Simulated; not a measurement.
**LiAl₃Ga₃As₆ (charge +1): single-point calculation**

System: LiAl₃Ga₃As₆ (defect cell, 13 atoms in the cell, total charge +1).
Method: DFT LDA, scalar-relativistic, plane waves, PAW, PAW set soft_1, no spin polarisation.

The structure derives from a Materials Project entry. Figures and captions count atoms from 1; the log counts them from 0 in places.

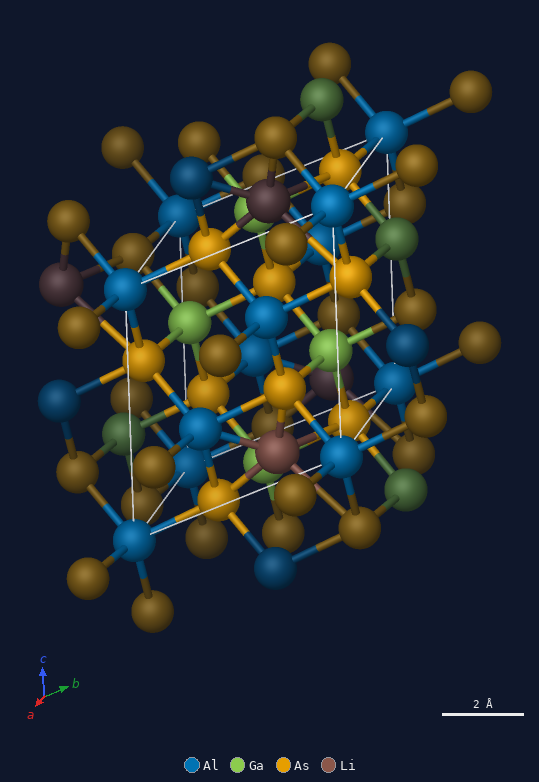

**Figure 1.** The input geometry (ball-and-stick view of the cell of the calculation, seen slightly off an axis; neighbours outside the cell are drawn fainter).

**Input**
```yaml
crystal:
  lattice:
    - [0.0, -2.2931377566, 6.4853043265]
    - [0.0, -6.8794132699, 0.0]
    - [5.9577466548, -3.4397066349, 0.0]
  atoms:
    - { symbol: Al, position: [0.9991920907, 0.6669359698, 0.6666666667] }
    - { symbol: Al, position: [0.9991920907, 0.3336026364, 0.3333333333] }
    - { symbol: Al, position: [0.9991920907, 0.0002693031, 1.0] }
    - { symbol: Ga, position: [0.5005441628, 0.1664852791, 0.6666666667] }
    - { symbol: Ga, position: [0.5005441628, 0.8331519457, 0.3333333333] }
    - { symbol: Ga, position: [0.5005441628, 0.4998186124, 0.0] }
    - { symbol: As, position: [0.3751921342, 0.5416026219, 0.6666666667] }
    - { symbol: As, position: [0.3751921342, 0.2082692886, 0.3333333333] }
    - { symbol: As, position: [0.3751921342, 0.8749359553, 0.0] }
    - { symbol: As, position: [0.8750746123, 0.0416417959, 0.6666666667] }
    - { symbol: As, position: [0.8750746123, 0.7083084626, 0.3333333333] }
    - { symbol: As, position: [0.8750746123, 0.3749751292, 0.0] }
    - { symbol: Li, position: [0.8125292172, 0.6459789879, 0.0833333333] }
total_charge: 1
basis:
  ecutwfc: 420
kpoints:
  mp_grid: { grid: [4, 4, 4] }
hamiltonian:
  xc: lda
  pseudopotentials: { kind: paw, paw: { folder: soft_1 } }
scf:
  occupations: { method: gaussian, width: 0.05 }
output:
  forces: true
  stress: true
  eigenvalues: true
  write_density: true
  write_potential: true
  elf: true
  volumetric_format: npy
```

Hardware: 4 threads of Arm Neoverse V1, 24 GiB of memory available, shared host.

Run as:
```bash
dft run input.yaml --threads 4 --pin off --max-ram 8192MiB --backend cpu --events-out ev --progress --plain --runs-dir out
```

**Output**
```
Warning: [file] the record states the generating functional pbe (its physics header spells it `PBE`), which answers neither for hamiltonian.xc's functional nor for the lda family's — results may be inconsistent (PPs are generated against a specific XC)
Warning: [file] the record states the generating functional pbe (its physics header spells it `PBE`), which answers neither for hamiltonian.xc's functional nor for the lda family's — results may be inconsistent (PPs are generated against a specific XC)
Warning: [file] the record states the generating functional pbe (its physics header spells it `PBE`), which answers neither for hamiltonian.xc's functional nor for the lda family's — results may be inconsistent (PPs are generated against a specific XC)
Warning: [file] the record states the generating functional pbe (its physics header spells it `PBE`), which answers neither for hamiltonian.xc's functional nor for the lda family's — results may be inconsistent (PPs are generated against a specific XC)
Engine: dft, aarch64-unknown-linux-gnu
Pseudopotentials: kind: paw
Pseudopotential: Al, paw, valence charge 3, recommended cutoff 420 eV (normal), [file]
Pseudopotential: Ga, paw, valence charge 13, recommended cutoff 420 eV (normal), [file]
Pseudopotential: As, paw, valence charge 15, recommended cutoff 420 eV (normal), [file]
Pseudopotential: Li, paw, valence charge 3, recommended cutoff 420 eV (normal), [file]
Functional definition: SPW92
  exchange = slater_x
  correlation = pw_c
Crystal: 13 atoms, lattice volume = 265.805 Å³
Basis set: ecut = 420 eV, 5219 PW (Γ)
Bands: 84, of which v1, the nominal top of the filled ones, is band 70 counted from 1 (69 counted from 0)
Symmetry: 1 space group operations
Space group: P1 (ITA 1), of the structure as read, at distance tolerance 6.4e-5 Å
k-points: 36 of 64 (time reversal used)
Non-local potential: Al, projectors of the file, l = 0: 2, l = 1: 2, l = 2: 1
Non-local potential: Ga, projectors of the file, l = 0: 2, l = 1: 2, l = 2: 3, l = 3: 1
Non-local potential: As, projectors of the file, l = 0: 2, l = 1: 2, l = 2: 3, l = 3: 1
Non-local potential: Li, projectors of the file, l = 0: 3, l = 1: 2, l = 2: 1
PAW form: soft (Blöchl's): semilocal exchange-correlation on the pseudo side does not see the compensation charge
PAW frozen core: Al, regenerated for the run's functional, and the local potential with it (the file was generated under x = pbe(κ = 0.804, μ = 0.2195149727645171), c = pbe(β = 0.06672455060314922))
PAW frozen core: Ga, regenerated for the run's functional, and the local potential with it (the file was generated under x = pbe(κ = 0.804, μ = 0.2195149727645171), c = pbe(β = 0.06672455060314922))
PAW frozen core: As, regenerated for the run's functional, and the local potential with it (the file was generated under x = pbe(κ = 0.804, μ = 0.2195149727645171), c = pbe(β = 0.06672455060314922))
PAW one-centre angular grid: Al, 110 points (default); XC on 64 Gauss nodes
PAW one-centre angular grid: Ga, 590 points (default); XC on 64 Gauss nodes
PAW one-centre angular grid: As, 590 points (default); XC on 64 Gauss nodes
PAW one-centre angular grid: Li, 110 points (default); XC on 64 Gauss nodes
Initial density: superposition of atomic densities (chi_scale 0.1, normalization cell, long waves kept (reshape's long-wave potential 0.03 eV rms))
Initial wavefunctions: pseudopotential atomic-orbital guess
Functional: x = slater, c = lda
SCF iter   1: F=—  HF=-41519.025347 eV  |F-HF|=—  |Δ(HF+E_count)|=         —  Δρ=5.77e-2  dr2=1.07e1  ethr=3.10e-3  ⟨swp⟩=6.6  Hψ=11274  notcnv=0  defer=14
preconditioner: auto → Resta (q_TF=auto, 2.452 Å⁻¹)  ε∞=3.3  [insulator: Δε(μ)=1.167 eV  Ē_g=13.307 eV  σ=0.050 eV  W_gap=1.00  n_scr=68 (ndim 8)  ℏωp=20.1 eV  f_vac=0.000  D(μ)=0.00/eV (n_scr^D=0)  ε∞_Penn≈3.3]
SCF iter   2: F=—  HF=-41516.066577 eV  |F-HF|=—  |Δ(HF+E_count)|=    2.96e0  Δρ=2.63e-2  dr2=2.14e0  ethr=3.10e-3  ⟨swp⟩=3.0  Hψ=5385  notcnv=0  defer=259
SCF iter   3: F=—  HF=-41515.276596 eV  |F-HF|=—  |Δ(HF+E_count)|=   7.90e-1  Δρ=7.84e-3  dr2=1.83e-1  ethr=1.53e-3  ⟨swp⟩=3.0  Hψ=4602  notcnv=0  defer=259
SCF iter   4: F=—  HF=-41515.184582 eV  |F-HF|=—  |Δ(HF+E_count)|=   9.20e-2  Δρ=3.37e-3  dr2=2.59e-2  ethr=1.31e-4  ⟨swp⟩=3.0  Hψ=5690  notcnv=0  defer=259
SCF iter   5: F=—  HF=-41515.184284 eV  |F-HF|=—  |Δ(HF+E_count)|=   2.98e-4  Δρ=8.48e-4  dr2=2.71e-3  ethr=1.85e-5  ⟨swp⟩=2.0  Hψ=4447  notcnv=0  defer=259
SCF iter   6: F=—  HF=-41515.183892 eV  |F-HF|=—  |Δ(HF+E_count)|=   3.92e-4  Δρ=3.46e-4  dr2=3.71e-4  ethr=1.94e-6  ⟨swp⟩=2.0  Hψ=5249  notcnv=0  defer=259
SCF iter   7: F=—  HF=-41515.183789 eV  |F-HF|=—  |Δ(HF+E_count)|=   1.03e-4  Δρ=1.10e-4  dr2=2.67e-5  ethr=2.65e-7  ⟨swp⟩=2.0  Hψ=5249  notcnv=0  defer=259
SCF iter   8: F=—  HF=-41515.183791 eV  |F-HF|=—  |Δ(HF+E_count)|=   1.29e-6  Δρ=3.60e-5  dr2=3.03e-6  ethr=1.91e-8  ⟨swp⟩=2.0  Hψ=5459  notcnv=0  defer=259
SCF iter   9: F=—  HF=-41515.183792 eV  |F-HF|=—  |Δ(HF+E_count)|=   1.38e-6  Δρ=7.62e-6  dr2=1.99e-7  ethr=2.17e-9  ⟨swp⟩=2.0  Hψ=5249  notcnv=0  defer=259
SCF iter  10: F=-41515.183792 eV  HF=-41515.183792 eV  |F-HF|=5.59e-8  |Δ(HF+E_count)|=   1.29e-7  Δρ=3.80e-6  dr2=3.29e-8  ethr=7.14e-11  ⟨swp⟩=16.3  Hψ=29694  notcnv=0
SCF 1 converged in 10 iterations: F = -41515.183792 eV  dr2 = 3.29e-8
  greatest PAW one-centre occupation: 1.001 electrons in one spin orbital (limit 2), on the Li atom at site 12 (counted from 0), in its partial waves of l = 0
```

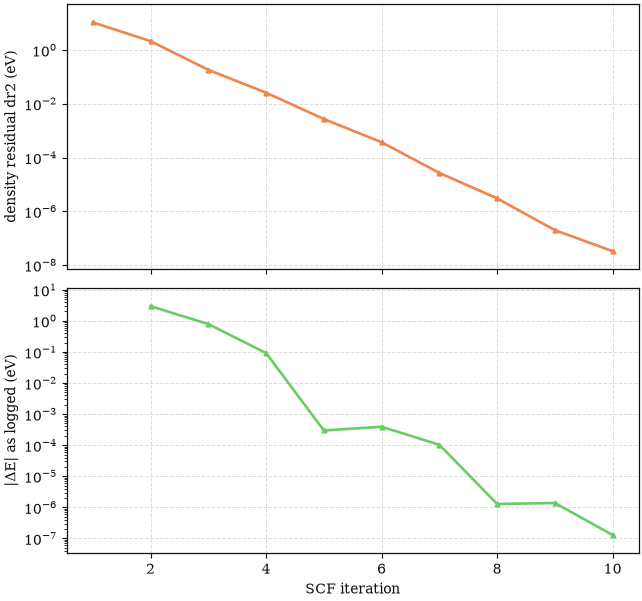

**Figure 2.** Convergence of the self-consistent field: density residual dr2 and size of the energy change against the SCF iteration. The residual falls at every step.

```
SCF converged after 10 iterations
Free energy (F): -41515.183792 eV
Harris-Foulkes:  -41515.183792 eV  (|F-HF|=5.59e-8)
Internal energy: -41515.183792 eV  (E = F + TS)
E sigma→0 (E₀):  -41515.183792 eV
Fermi energy:    7.802787 eV
--- Per-component energies (eV) ---
  E_band       = -1852.775111
  E_kinetic    = 1011.953252
  E_local      = -19042.110434  (includes V_loc(G=0)·N_el)
  E_nonlocal   = -2598.458413
  E_hartree    = 10726.406239
  E_xc         = -728.179344
  E_vxc        = -708.947020  (∫ρ·V_xc dr)
  E_paw        = -18697.853001  (= ΣΔE_a)
  E_vpaw       = -1968.025743  (= ΣTr[D̂ρ^β])
  E_aug_tail   = -0.000380  (compensation charges beyond the density's cutoff)
  E_ewald      = -12204.745679
  E_core_change = 17.803968  (= ΣΔE_core)
  E_smearing   = -0.000000  (= −TS)
  E_closure    = 0.000000  (closes the sum)
  E_deformation_potential = 14.196019  (in the stress; not in F)
  Σ components = -41515.183792   (vs F -41515.183792, Δ=0.00e0)
--- Forces (eV/Å), atoms counted from 1 ---
  atom   1  Al    -0.19792806    -0.06155717     0.49004700
  atom   2  Al     1.94445822     1.13368209     1.90520540
  atom   3  Al    -0.10889607    -0.12784626     0.36674045
  atom   4  Ga    -0.07530676    -0.07430249    -0.22752037
  atom   5  Ga     0.15247771    -0.11918717    -0.53704750
  atom   6  Ga    -0.02283661     0.21810700    -0.54259870
  atom   7  As    -0.00873444     0.02625360     0.13574841
  atom   8  As    -0.01498089     0.00460698     0.14501776
  atom   9  As    -0.01564327    -0.04234255     0.13205951
  atom  10  As     0.07848830     0.04025331    -0.15369149
  atom  11  As     1.28397585    -1.09747414     0.30958105
  atom  12  As    -0.30941068     1.64557718     0.30100217
  atom  13  Li    -2.70566376    -1.54576938    -2.32455580
  max |Σ_I F_I| component: 1.21e-5 eV/Å
--- Stress (GPa, compression-positive) ---
        4.741775      -0.435918       1.369429
       -0.435918       5.231056       0.793712
        1.369429       0.793713       3.479197
  P = ⅓ Tr σ = 4.4840 GPa (44.840 kbar)
--- Band table (eV; the first three rows and the last of 36) ---
  k-point 0: bands = ["-38.1179", "-27.9025", "-27.8951", "-27.8930", "-27.8880", "-27.8865", "-27.8805", "-27.8800", "-27.8756", "-27.8719", "-27.8669", "-27.6589", "-27.6540", "-27.6515", "-27.6450", "-27.6398", "-27.6348", "-27.6313", "-27.6227", "-27.6153", "-27.6143", "-27.5384", "-27.5372", "-27.5328", "-27.5311", "-27.5206", "-27.5178", "-27.5166", "-27.5147", "-27.5118", "-27.5104", "-7.3554", "-7.3446", "-7.3424", "-7.3150", "-7.2749", "-7.2733", "-7.2329", "-7.2264", "-7.2237", "-7.2184", "-7.2108", "-7.1840", "-7.1823", "-7.1210", "-7.1171", "-5.2672", "-3.7296", "-3.6563", "-3.3221", "-2.8639", "-2.7608", "0.9195", "0.9709", "1.0848", "1.4694", "1.6141", "3.1536", "3.3482", "3.8252", "3.8312", "4.8343", "4.9009", "5.2752", "5.4809", "5.8134", "6.0782", "7.1952", "7.2722", "7.3325", "8.2731", "8.9533", "9.2807", "9.5761", "10.6899", "10.8166", "10.9212", "11.1026", "11.2076", "11.3722", "11.6812", "11.7503", "11.8075", "13.0495"]
  k-point 1: bands = ["-38.1179", "-27.9025", "-27.8951", "-27.8930", "-27.8880", "-27.8865", "-27.8805", "-27.8800", "-27.8756", "-27.8719", "-27.8669", "-27.6589", "-27.6540", "-27.6515", "-27.6450", "-27.6398", "-27.6348", "-27.6313", "-27.6227", "-27.6153", "-27.6143", "-27.5384", "-27.5372", "-27.5328", "-27.5311", "-27.5206", "-27.5178", "-27.5166", "-27.5147", "-27.5118", "-27.5104", "-7.3550", "-7.3460", "-7.3419", "-7.3127", "-7.2800", "-7.2719", "-7.2354", "-7.2277", "-7.2218", "-7.2175", "-7.2084", "-7.1856", "-7.1830", "-7.1206", "-7.1169", "-5.0740", "-3.9441", "-3.6750", "-3.4455", "-2.8757", "-2.8021", "0.8474", "1.0370", "1.1892", "1.3314", "2.0174", "3.5925", "3.8070", "3.9095", "4.1979", "4.7389", "4.8921", "4.9801", "5.4229", "5.5518", "5.8525", "6.1250", "6.6676", "7.1358", "8.7966", "9.5658", "9.7653", "9.9098", "10.1552", "10.4133", "10.9610", "11.2191", "11.3993", "11.4572", "11.5687", "11.8929", "12.2455", "12.4298"]
  k-point 2: bands = ["-38.1179", "-27.9025", "-27.8951", "-27.8930", "-27.8880", "-27.8866", "-27.8806", "-27.8800", "-27.8755", "-27.8719", "-27.8669", "-27.6589", "-27.6540", "-27.6515", "-27.6450", "-27.6398", "-27.6348", "-27.6312", "-27.6227", "-27.6153", "-27.6143", "-27.5384", "-27.5372", "-27.5328", "-27.5311", "-27.5206", "-27.5178", "-27.5166", "-27.5147", "-27.5118", "-27.5104", "-7.3554", "-7.3472", "-7.3401", "-7.3089", "-7.2889", "-7.2695", "-7.2376", "-7.2286", "-7.2198", "-7.2160", "-7.2057", "-7.1873", "-7.1842", "-7.1202", "-7.1168", "-4.6030", "-4.4882", "-3.8260", "-3.1917", "-3.0548", "-2.8713", "0.7644", "1.1740", "1.2090", "1.3523", "3.1925", "3.3975", "3.6833", "3.7886", "4.3164", "4.6428", "4.7291", "4.9132", "5.3476", "5.4025", "6.1958", "6.2363", "6.6750", "6.8486", "8.2882", "8.6620", "9.1514", "10.1107", "10.3144", "10.5358", "10.9052", "11.3332", "11.5012", "11.6231", "11.8623", "11.9102", "12.0032", "12.0323"]
  k-point 35: bands = ["-38.1179", "-27.9024", "-27.8951", "-27.8929", "-27.8881", "-27.8865", "-27.8805", "-27.8801", "-27.8755", "-27.8719", "-27.8669", "-27.6589", "-27.6540", "-27.6515", "-27.6450", "-27.6398", "-27.6348", "-27.6312", "-27.6227", "-27.6153", "-27.6143", "-27.5384", "-27.5372", "-27.5328", "-27.5311", "-27.5206", "-27.5178", "-27.5166", "-27.5147", "-27.5118", "-27.5104", "-7.3561", "-7.3460", "-7.3452", "-7.3026", "-7.2938", "-7.2665", "-7.2369", "-7.2285", "-7.2237", "-7.2132", "-7.2067", "-7.1864", "-7.1834", "-7.1207", "-7.1164", "-4.4380", "-4.2767", "-3.7193", "-3.5987", "-3.4659", "-2.8594", "0.7466", "1.1324", "1.8063", "1.8645", "2.7873", "2.8093", "4.0998", "4.1545", "4.4109", "4.6823", "5.0693", "5.1882", "5.5938", "5.6951", "5.7560", "5.8651", "6.1794", "6.2460", "8.3730", "8.6973", "9.3412", "9.7255", "9.8903", "10.5234", "10.6091", "10.9903", "11.2262", "11.3469", "11.4422", "11.6407", "11.7939", "11.9623"]
```

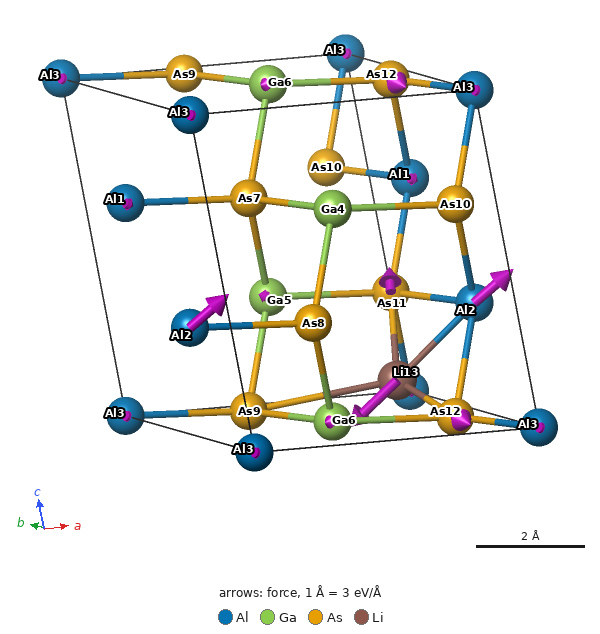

**Figure 3.** Forces on the atoms as pink arrows (ball-and-stick view of the cell of the calculation, seen slightly off an axis; atoms are numbered from 1 in the order of the input); the smallest are left out. The largest act on Li13 (3.89 eV/Å); Al2 (2.95 eV/Å); As11 (1.72 eV/Å); As12 (1.70 eV/Å). The geometry is not a stationary point of this energy.

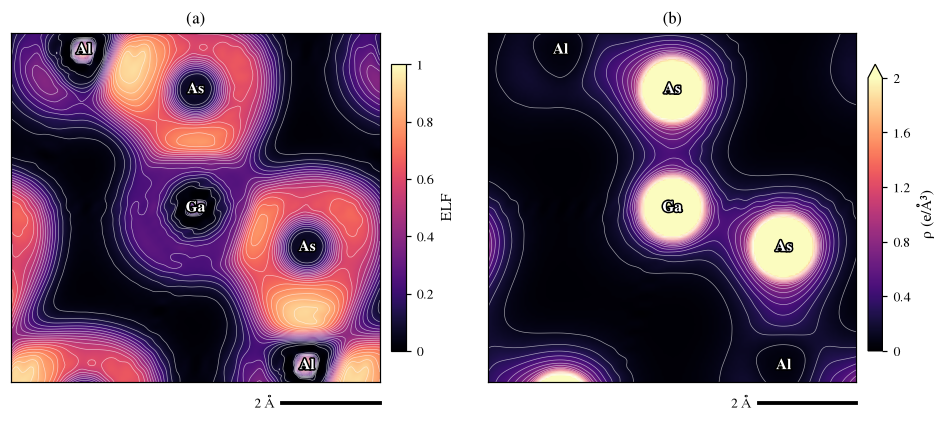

**Figure 4.** (a) electron localisation function; (b) valence charge density (pseudo) on the (001) plane of the calculation cell. The section cuts through Al, Ga and As sites. Away from the nuclei the density in this plane falls to 0.004 e/Å³ at its lowest. In a PAW calculation such maps are meaningful between the atoms, not at the nuclei.

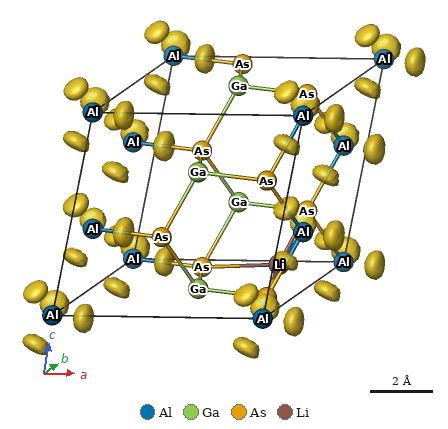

**Figure 5.** Isosurface of the ELF at 0.85 (yellow), seen slightly off an axis. Only the valence region is drawn (cores and ρ < 0.01 e/Å³ removed). Sticks mark near contacts. The outline is the calculation cell. Values along the shortest contacts: Li–Al (2.10 Å): the ELF is about 0.45 at the midpoint. Li–As (2.11 Å): the ELF is about 0.65 at the midpoint.

**Results in brief**

| quantity | value |
| --- | --- |
| outcome | converged |
| electrons treated | 140 |
| free energy | −41515.1838 eV |
| Fermi energy | 7.803 eV |
| gap on the k-point mesh | 0.94 eV |
| pressure | 4.48 GPa |
| largest force (length of the vector) | 3.888 eV/Å |
| wall time | 36 s (CPU time 2.3 min) |
| peak memory | 1 GiB |

The program warns: the PAW datasets were made with another functional.
